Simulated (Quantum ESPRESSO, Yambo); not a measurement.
# Excitons of CdSe (Cadmoselite) on ever denser meshes, part 2 of 3

Aim: follow the lowest exciton of CdSe (Cadmoselite) as the mesh is refined.

Quantum ESPRESSO 7.5 and Yambo 5.3.0; PBE and many-body steps on it, plane waves. Known limits of the many-body steps: not at the basis limit; mesh may overstate the screening; no spin-orbit coupling in some runs; coarse k mesh; bindings not settled in the k mesh.

So far. Step 4 (Screening and self-energy, 3×3×2 mesh, 209 bands …): The gap on the mesh goes from 0.70 eV to 1.28 eV, a correction of +0.58 eV. Step 5 (Empty states on the mesh, 3×3×2 mesh, 140 bands): On this mesh the gap is 0.588 eV.

The database entry behind the starting cell differs from later determinations by our own check (inner coordinate of an old entry), so it need not match the best structure at ambient conditions.

## 7. Excitons

Optical absorption needs the electron-hole interaction, solved here in a basis of vertical transitions on the mesh.

This step: Bethe-Salpeter equation on PBE with a scissors shift with spin-orbit coupling, plane waves, norm-conserving pseudopotentials.

Input file bse3.in:

```
optics
bss
bse
em1s
dipoles
rim_cut
RandQpts= 1000000
RandGvec= 1 RL
Chimod= "HARTREE"
BSKmod= "SEX"
BSEmod= "resonant"
BSSmod= "d"
BSENGexx= 20 Ry
BSENGBlk= 4 Ry
% BSEQptR
 1 | 1 |
%
% BSEBands
 77 | 92 |
%
% BEnRange
 0 | 3 | eV
%
% BDmRange
 0.1 | 0.1 | eV
%
BEnSteps= 61
% BLongDir
 1 | 0 | 0 |
%
% BndsRnXs
 53 | 140 |
%
NGsBlkXs= 4 Ry
% LongDrXs
 1 | 1 | 1 |
%
% KfnQP_E
 0.581 | 1.0 | 1.0 |
%
WRbsWF
FFTGvecs= 47 Ry
```

On the command line:

```
> OMP_NUM_THREADS=2 mpirun -n 8 yambo -F bse3.in -J bse3 -C bse3 > bse3.log
```

Log:

```text
 Yambo, version 5.3.0

 [02] CORE Variables Setup
 =========================

  [... cell, symmetries and grids as in the set-up ...]

  [02.05] Energies & Occupations
  ==============================

  [X] === General ===
  [X] Electronic Temperature                        :  0.000000  0.000000 [eV K]
  [X] Bosonic    Temperature                        :  0.000000  0.000000 [eV K]
  [X] Finite Temperature mode                       : no
  [X] El. density                                   :  0.78285E+24 [cm-3]
  [X] Fermi Level                                   :  8.217937 [eV]

  [X] === Gaps and Widths ===
  [X] Conduction Band Min                           :  0.588032 [eV]
  [X] Valence Band Max                              :  0.000000 [eV]
  [X] Filled Bands                                  :   88
  [X] Empty Bands                                   :   89  140
  [X] Direct Gap                                    :  0.588032 [eV]
  [X] Direct Gap localized at k                     :  1
  [X] Indirect Gap                                  :  0.588032 [eV]
  [X] Indirect Gap between kpts                     :  1  1
  [X] Last valence band width                       :  1.800891 [eV]
  [X] 1st conduction band width                     :  3.687994 [eV]

 [03] Transferred momenta grid and indexing
 ==========================================

 [BZ sampling] Q-grid is User defined and/or read from the database

 IBZ Q-points                                      :   6
 BZ  Q-points                                      :  18

 K/Q-points units:
 rlu = crystal or reduced units; cc = cartesian coordinates; iku = interal k-units

 Q [1]          [rlu]:  0.000000  0.000000  0.000000
 Q [2]          [rlu]:  0.000000  0.000000 -0.500000
 Q [3]          [rlu]: -0.12136E-16  0.33333       0.0000
 Q [4]          [rlu]: -0.12136E-16  0.33333     -0.50000
 Q [5]          [rlu]:  0.333333  0.333333  0.000000
 Q [6]          [rlu]:  0.333333  0.333333 -0.500000

  [03.01] X + BSE indexes
  =======================

   [03.01.01] Sigma indexes
   ========================

 [04] Coloumb potential Random Integration (RIM)
 ===============================================

  [04.01] RIM initialization
  ==========================

  * Diagonal components only detected *

  8 x (sBL volume)        :  0.145330 [a.u.]
  sBZ random points       :  1000000
  Points outside the sBZ  :   7980387
  RL volume               :  0.326993 [a.u.]
  Integrated volume       :  0.327797 [a.u.]

  [04.02] RIM integrals
  =====================

  Gamma point sphere radius             :  0.095368 [a.u.]
  Points outside the sphere             :   800063
  [Int_sBZ(q=0) 1/q^2]*(Vol_sBZ)^(-1/3) =:  7.697419
                                 should be <:  7.795600

  Summary of Coulomb integrals for non-metallic bands |Q|[au] RIM/Bare

  Q [1] 0.100000E-4 0.987406 * Q [2] 0.236818 0.992990
  Q [3] 0.297619 1.087479 * Q [4] 0.380341 1.048230
  Q [5] 0.515491 1.031768 * Q [6] 0.567286 1.024597

 [05] External/Internal QP corrections
 =====================================

 [QP_apply] Action to be applied: USER defined scissor

  [05.01]  QP corrections report
  ==============================

  [K+QP] === General ===
  [K+QP] Electronic Temperature                     :  0.000000  0.000000 [eV K]
  [K+QP] Bosonic    Temperature                     :  0.000000  0.000000 [eV K]
  [K+QP] Finite Temperature mode                    : no
  [K+QP] El. density                                :  0.78285E+24 [cm-3]
  [K+QP] Fermi Level                                :  0.000000 [eV]

  [K+QP] === Gaps and Widths ===
  [K+QP] Conduction Band Min                        :  1.169032 [eV]
  [K+QP] Valence Band Max                           :  0.000000 [eV]
  [K+QP] Filled Bands                               :   88
  [K+QP] Empty Bands                                :   89  140
  [K+QP] Direct Gap                                 :  1.169032 [eV]
  [K+QP] Direct Gap localized at k                  :  1
[...]
-144.6529 -144.6529 -144.6529 -144.6529 -144.6462 -144.6462 -144.6461 -144.6461
  -101.7252 -101.7252 -101.7252 -101.7252  -66.8354  -66.8354  -66.8353  -66.8353
  -61.01878 -61.01878 -61.01854 -61.01854 -61.01716 -61.01716 -61.01711 -61.01711
  -47.29923 -47.29923 -47.29920 -47.29920 -47.28912 -47.28912 -47.28911 -47.28911
  -46.40804 -46.40804 -46.40804 -46.40804 -46.39823 -46.39823 -46.39818 -46.39818
[...]
[... 6 further rows ...]
[...]
18.68287  18.68287  19.83151  19.83152
  Eqp @ K [2]
[...]
[... 6 further rows ...]
[...]
21.35563  21.35563  21.35564  21.35564
  Eqp @ K [3]
[...]
[... 6 further rows ...]
[...]
18.95240  18.97383  20.76661  20.91592
  Eqp @ K [4]
[...]
[... 6 further rows ...]
[...]
18.67839  18.67840  18.68613  18.68614
  Eqp @ K [5]
[...]
[... 6 further rows ...]
[...]
19.94327  19.94327  20.97868  20.97886
  Eqp @ K [6]
[...]
-7.585748 -7.585747 -7.523802 -7.523800 -7.502248 -7.502248 -7.427854 -7.427851
  -7.175989 -7.175986 -7.021422 -7.021419 -4.295590 -4.295587 -4.197843 -4.197841
     [... 6 further rows ...]
   17.43721  17.43722  17.50266  17.50266  18.46504  18.46505  18.46995  18.46995
   19.30231  19.30233  19.32011  19.32012

 [06] Dipoles
 ============

  [06.01] Setup: observables and procedures
  =========================================

  [WARNING] [x,Vnl] slows the Dipoles computation. To neglect it rename the ns.kb_pp file

  [WARNING] [r,Vnl^pseudo] included in position and velocity dipoles.

  [WARNING] In case H contains other non local terms, these are neglected

 [07] Static Dielectric Matrix
 =============================

 [SLK-Inversion]  Pools        :  2
 [SLK-Inversion]  BLACS grid   :  2  2

 [WR./bse3//ndb.em1s]------------------------------------------------------------
  Brillouin Zone Q/K grids (IBZ/BZ)                :   6  18   6  18
  RL vectors                                       :   4079 [WF]
  Coulomb cutoff potential                         : none
  Electronic Temperature                           :  0.000000 [K]
  Bosonic    Temperature                           :  0.000000 [K]
  Static diel. fun.  energies                      : Perdew, Burke & Ernzerhof(X)+Perdew, Burke & Ernzerhof(C)
  wavefunctions                                    : Perdew, Burke & Ernzerhof(X)+Perdew, Burke & Ernzerhof(C)
  Global Gauge                                     : length
  X matrix size                                    :  111
  X band range                                     :   53  140
  X e/h energy range                               : -1.000000 -1.000000 [eV]
  X Time ordering                                  : T
  X Hxc Kernel                                     : HARTREE
  X Drude frequency                                :  0.000000  0.000000
  X poles                                          :  100.0000 [o/o]
  RL vectors in the sum                            :   4079
  [r,Vnl] included                                 : yes
  Field direction                                  :  0.577350E-5  0.577350E-5  0.577350E-5
  BZ energy Double Grid                            : no
  BZ energy DbGd points                            : 0
  BZ Q point size factor                           : -1.000000
  X Optical Averaged directions                    : none

 [08] Bethe Salpeter Equation driver
 ===================================

  [08.01] Bethe Salpeter Equation @q1
  ===================================

   [08.01.01] Transition pre-analysis @q1
   ======================================

   [08.01.02] Transition Groups build-up @q1
   =========================================

   [BSK] Transition groups (total):  24
   [BSK] Size (resonant):   864
   [BSK]         (total):   864
   [BSK] N. of matrices :  1

   [08.01.03] Loading Dipoles @q1
   ==============================

   [08.01.04] Independent Particles properties @q1
   ===============================================

   ==========================================================

   [BSE] Exchange components :  1141
   [BSE] Correlation components :   111   373

    [08.01.05.01] Screened interaction header I/O
    =============================================

    [08.01.05.02] Main kernel loop
    ==============================

    [08.01.05.03] Wave-Function Phases
    ==================================

    [BSE] WF phases found       :  25.00000 [o/o]

   [08.01.06] BSE solver(s) @q1
   ============================

   [SLK-Digonalization]  Pools        :  2
   [SLK-Digonalization]  BLACS grid   :  2  2

   [08.01.07] Diago Solver @q1
   ===========================

 [11] Game Over & Game summary
```

This step gave:

| Item | Value |
| --- | --- |
| transitions in the window | 864 |
| direct gap of the transition levels | 1.169 eV |
| lowest state | 1.095 eV |
| first strong exciton (over a fiftieth of the strongest listed) | 1.100 eV |
| binding of the lowest state below the direct gap | 0.07379 eV |
| Coulomb term of one mesh cell | 0.06331 eV |

The binding is 1.2 times the screened Coulomb term of one mesh cell (0.06 eV), so it is not shown settled.

The lowest state lies at 1.095 eV, 0.074 eV under the direct gap.

Lines within 3 meV are set at the lowest of them, and the highest group, which the list may cut short, is left out; lines within 3 meV are set at the lowest of them, and the highest group, which the list may cut short, is left out. Exciton lines, with heights relative to the strongest:

| position (eV) | lines merged | strength, relative |
| --- | --- | --- |
| 1.095 | 2 | 0.0 |
| 1.100 | 3 | 6.5 |
| 1.116 | 2 | 100 |
| 1.120 | 1 | 0.1 |
| 1.460 | 1 | 0.0 |
| 1.469 | 3 | 23 |
| 1.806 | 2 | 0.0 |
| 1.822 | 2 | 0.0 |
| 2.034 | 2 | 0.0 |
| 2.054 | 2 | 0.0 |

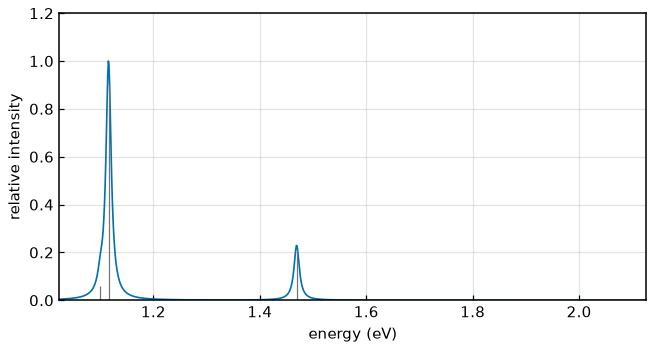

The exciton spectrum, broadened with Lorentzians of width 0.012 eV; bars mark the lines.

The ε₂ has structure finer than the step of the table below, so its rows give means over 0.25 eV, whole bins alone (the curve runs from 0 to 3 eV). Peaks (eV: height): BSE 1.100: 144; no electron-hole interaction 1.150: 133.

Field along x; broadening 0.1 eV; transition window only. Limits: finite bands, cutoff and mesh; mesh may overstate the screening; coarse k mesh; exciton not shown settled in the k mesh. ε₂ against photon energy; means over each step:

| photon energy (eV) | BSE | no electron-hole interaction |
| --- | --- | --- |
| 0.25 | 2.25 | 1.85 |
| 0.50 | 4.35 | 3.41 |
| 0.75 | 12.2 | 8.58 |
| 1.00 | 74.9 | 47.3 |
| 1.25 | 71.4 | 85.5 |
| 1.50 | 32.1 | 29.6 |
| 1.75 | 8.24 | 9.75 |
| 2.00 | 3.38 | 3.41 |
| 2.25 | 2.22 | 2.05 |
| 2.50 | 2.15 | 1.70 |
| 2.75 | 4.23 | 2.07 |

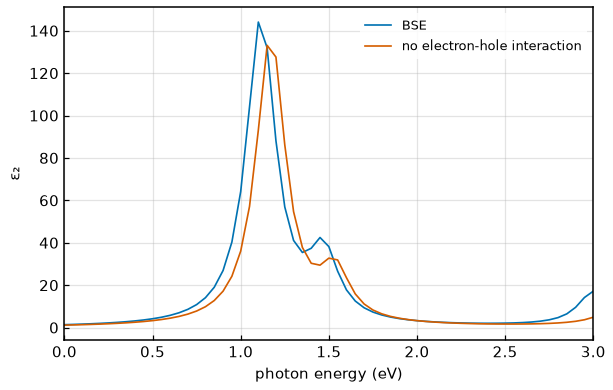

ε₂, plotted against photon energy.

## 8. Empty states on the mesh, 3×3×4 mesh, 140 bands

This step: Quantum ESPRESSO 7.5; DFT, PBE with spin-orbit coupling, plane waves, norm-conserving pseudopotentials.

Input file pw.in:

```
&control
  calculation = 'nscf'
  prefix = 'x'
  outdir = 'o'
  pseudo_dir = 'pseudo'
/
&system
  ibrav = 0
  nat = 4
  ntyp = 2
  ecutwfc = 104.0
  nbnd = 140
  force_symmorphic = .true.
  noncolin = .true.
  lspinorb = .true.
/
&electrons
  conv_thr = 1e-9
  electron_maxstep = 80
  diago_full_acc = .true.
  diago_thr_init = 5e-6
/
ATOMIC_SPECIES
  Cd 112.41 Cd.upf
  Se 78.971 Se.upf
CELL_PARAMETERS angstrom
  4.3000000000 -0.0000000000 0.0000000000
  -2.1500000000 3.7239092363 0.0000000000
  0.0000000000 0.0000000000 7.0200000000
ATOMIC_POSITIONS crystal
  Cd 0.3333333333 0.6666666667 0.0000000000
  Cd 0.6666666667 0.3333333333 0.5000000000
  Se 0.3333333333 0.6666666667 0.3850000000
  Se 0.6666666667 0.3333333333 0.8850000000
K_POINTS automatic
  3 3 4 0 0 0
```

On the command line:

```
> OMP_NUM_THREADS=1 mpirun -n 16 pw.x -nk 4 -in pw.in > pw.out
```

Log:

```text
[banner, memory and clock lines left out]
Program PWSCF v.7.5 starts

     Atomic positions and unit cell read from directory:
     o/x.save/

     Message from routine setup:
     using ibrav=0 with symmetry is DISCOURAGED, use correct ibrav instead

     bravais-lattice index     =            0
     lattice parameter (alat)  =       8.1258  a.u.
     unit-cell volume          =     758.5798 (a.u.)^3
     number of atoms/cell      =            4
     number of atomic types    =            2
     number of electrons       =        88.00
[...]
k = 0.0000 0.0000-0.3063 ( 13604 PWs)   bands (ev):

  -198.8304-198.8304-198.8304-198.8304-142.3032-142.3032-142.3032-142.3032
  -136.4350-136.4350-136.4349-136.4349-136.4282-136.4282-136.4282-136.4282
[...]
0.7575   0.7575   0.7575   0.7575   5.5323   5.5323   5.5323   5.5323
     [... 6 further rows ...]
    23.3840  23.3840  23.3840  23.3840  28.5382  28.5382  28.5382  28.5382
    28.9926  28.9926  28.9926  28.9926

          k = 0.0000 0.3849 0.0000 ( 13583 PWs)   bands (ev):

     [... further k-points ...]

     highest occupied, lowest unoccupied level (ev):     8.2179    8.8060

     XML data file, pseudopotentials, collected wavefunctions
```

The job ended after 27 s (16 MPI ranks; peak memory 2.2 GiB).

This step gave:

- gap: 0.5880 eV
- k of the valence top: 0, 0, 0
- k of the conduction bottom: 0, 0, 0
- least direct gap: 0.5880 eV
- k points computed: 10
- lowest point of the top converged band, above the valence top: 18.11 eV

On this mesh the gap is 0.588 eV.

## 9. Conversion and set-up

This step: Yambo 5.3.0; conversion and set-up on PBE with spin-orbit coupling, plane waves, norm-conserving pseudopotentials.

On the command line:

```
> (cd o/x.save; p2y > p2y.log; mv SAVE ../..); yambo > setup.log
```

Log:

```text
 Yambo, version 5.3.0

 [02] CORE Variables Setup
 =========================

  [02.01] Unit cells
  ==================

  Cell kind             :  HCP
  Atoms in the cell     :  Cd  Se
  number of Cd atoms    :  2
  number of Se atoms    :  2

  List of atomic masses
  Mass of Cd    :  112.4100
  Mass of Se    :  78.97100

  List of atomic coordinates    : [cc]
  Cd1       : -0.40629E-09   4.6914       0.0000      order 1
  Cd2       :  4.062911  2.345723  6.632939  order 2
  Se1       : -0.40629E-09   4.6914       5.1074      order 3
[...]
IBZ Q-points                                      :  10
 BZ  Q-points                                      :   36

 K/Q-points units:
 rlu = crystal or reduced units; cc = cartesian coordinates; iku = interal k-units

 Q [ 1]         [rlu]:  0.000000  0.000000  0.000000
 Q [ 2]         [rlu]:  0.000000  0.000000  0.250000
 Q [ 3]         [rlu]:  0.000000  0.000000 -0.500000
[...]
Q [ 8]         [rlu]:  0.333333  0.333333  0.250000
 Q [ 9]         [rlu]:  0.333333  0.333333 -0.500000
 Q [10]         [rlu]:  0.12136E-16 -0.33333      0.25000

  [03.01] X indexes
  =================

   [03.01.01] Sigma indexes
   ========================

 [06] Game Over & Game summary
```

## 10. k mesh (3×3×4)

This step: Bethe-Salpeter equation on PBE with a scissors shift with spin-orbit coupling, plane waves, norm-conserving pseudopotentials.

bse5.in is the same as bse3.in of step 7.

On the command line:

```
> OMP_NUM_THREADS=2 mpirun -n 8 yambo -F bse5.in -J bse5 -C bse5 > bse5.log
```

Log:

```text
 Yambo, version 5.3.0

 [02] CORE Variables Setup
 =========================

  [... cell, symmetries and grids as in the set-up ...]

  [02.05] Energies & Occupations
  ==============================

  [X] === General ===
  [X] Electronic Temperature                        :  0.000000  0.000000 [eV K]
  [X] Bosonic    Temperature                        :  0.000000  0.000000 [eV K]
  [X] Finite Temperature mode                       : no
  [X] El. density                                   :  0.78285E+24 [cm-3]
  [X] Fermi Level                                   :  8.217937 [eV]

  [X] === Gaps and Widths ===
  [X] Conduction Band Min                           :  0.588032 [eV]
  [X] Valence Band Max                              :  0.000000 [eV]
  [X] Filled Bands                                  :   88
  [X] Empty Bands                                   :   89  140
  [X] Direct Gap                                    :  0.588032 [eV]
  [X] Direct Gap localized at k                     :  1
  [X] Indirect Gap                                  :  0.588032 [eV]
  [X] Indirect Gap between kpts                     :  1  1
  [X] Last valence band width                       :  1.800891 [eV]
  [X] 1st conduction band width                     :  3.687994 [eV]

 [03] Transferred momenta grid and indexing
 ==========================================

 [BZ sampling] Q-grid is User defined and/or read from the database

 IBZ Q-points                                      :  10
 BZ  Q-points                                      :   36

 K/Q-points units:
 rlu = crystal or reduced units; cc = cartesian coordinates; iku = interal k-units

 Q [ 1]         [rlu]:  0.000000  0.000000  0.000000
 Q [ 2]         [rlu]:  0.000000  0.000000  0.250000
[...]
X band range                                     :   53  140
  X e/h energy range                               : -1.000000 -1.000000 [eV]
  X Time ordering                                  : T
  X Hxc Kernel                                     : HARTREE
  X Drude frequency                                :  0.000000  0.000000
  X poles                                          :  100.0000 [o/o]
  RL vectors in the sum                            :   4079
  [r,Vnl] included                                 : yes
  Field direction                                  :  0.577350E-5  0.577350E-5  0.577350E-5
  BZ energy Double Grid                            : no
  BZ energy DbGd points                            : 0
  BZ Q point size factor                           : -1.000000
  X Optical Averaged directions                    : none

 [08] Bethe Salpeter Equation driver
 ===================================

  [08.01] Bethe Salpeter Equation @q1
  ===================================

   [08.01.01] Transition pre-analysis @q1
   ======================================

   [08.01.02] Transition Groups build-up @q1
   =========================================

   [BSK] Transition groups (total):   40
   [BSK] Size (resonant):  1728
   [BSK]         (total):  1728
   [BSK] N. of matrices :  1

   [08.01.03] Loading Dipoles @q1
   ==============================

   [08.01.04] Independent Particles properties @q1
   ===============================================

   ==========================================================

   [BSE] Exchange components :  1141
   [BSE] Correlation components :   111   513

    [08.01.05.01] Screened interaction header I/O
    =============================================

    [08.01.05.02] Main kernel loop
    ==============================

    [08.01.05.03] Wave-Function Phases
    ==================================

    [BSE] WF phases found       :  31.25000 [o/o]

   [08.01.06] BSE solver(s) @q1
   ============================

   [SLK-Digonalization]  Pools        :  2
   [SLK-Digonalization]  BLACS grid   :  2  2

   [08.01.07] Diago Solver @q1
   ===========================

 [11] Game Over & Game summary
```

Numbers from this step:

| Item | Value |
| --- | --- |
| transitions in the window | 1728 |
| direct gap of the transition levels | 1.169 eV |
| lowest state | 1.083 eV |
| first strong exciton (over a fiftieth of the strongest listed) | 1.088 eV |
| binding of the lowest state below the direct gap | 0.08606 eV |
| Coulomb term of one mesh cell | 0.08479 eV |

The binding is 1.0 times the screened Coulomb term of one mesh cell (0.08 eV), so it is not shown settled.

The lowest state lies at 1.083 eV, 0.086 eV under the direct gap.

The ε₂ has structure finer than the step of the table below, so its rows give means over 0.2 eV, whole bins alone (the curve runs from 0 to 3 eV). Peaks (eV: height): BSE 1.10: 80.0; no electron-hole interaction 1.15: 66.7, 2.30: 11.5.

Field along x; broadening 0.1 eV; transition window only. Limits: finite bands, cutoff and mesh; mesh may overstate the screening; coarse k mesh; exciton not shown settled in the k mesh. Table of ε₂ by photon energy; means over each step:

| photon energy (eV) | BSE | no electron-hole interaction |
| --- | --- | --- |
| 0.2 | 1.19 | 0.890 |
| 0.4 | 1.90 | 1.36 |
| 0.6 | 3.58 | 2.37 |
| 0.8 | 9.50 | 5.37 |
| 1.0 | 45.6 | 21.7 |
| 1.2 | 45.2 | 52.8 |
| 1.4 | 20.3 | 17.9 |
| 1.6 | 9.95 | 12.0 |
| 1.8 | 3.99 | 4.05 |
| 2.0 | 4.34 | 3.00 |
| 2.2 | 10.1 | 6.68 |
| 2.4 | 10.5 | 9.44 |
| 2.6 | 5.61 | 6.96 |
| 2.8 | 6.23 | 2.97 |

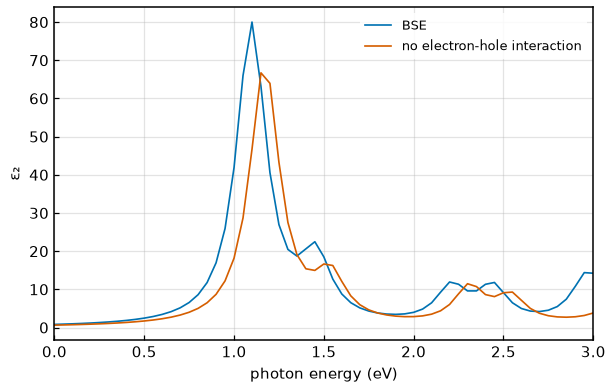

ε₂, plotted against photon energy.

[end of part 2 of 3]

[Paths, hosts, dates, memory and timing lines, banners, echoed tables and standing remarks are left out of the program output.]

[Logs are printed without paths, hosts, clocks, repeated set-up lines and the standing remarks that a program may print on its own settings, such as how far it seeks lower states.]

[Runs of the session that timed out or met a known fault of the program may be left out.]

[Hosts, paths, dates, database ids (printed as entryN), source tags and the programs' standing remarks are cut or masked in the printed files.]
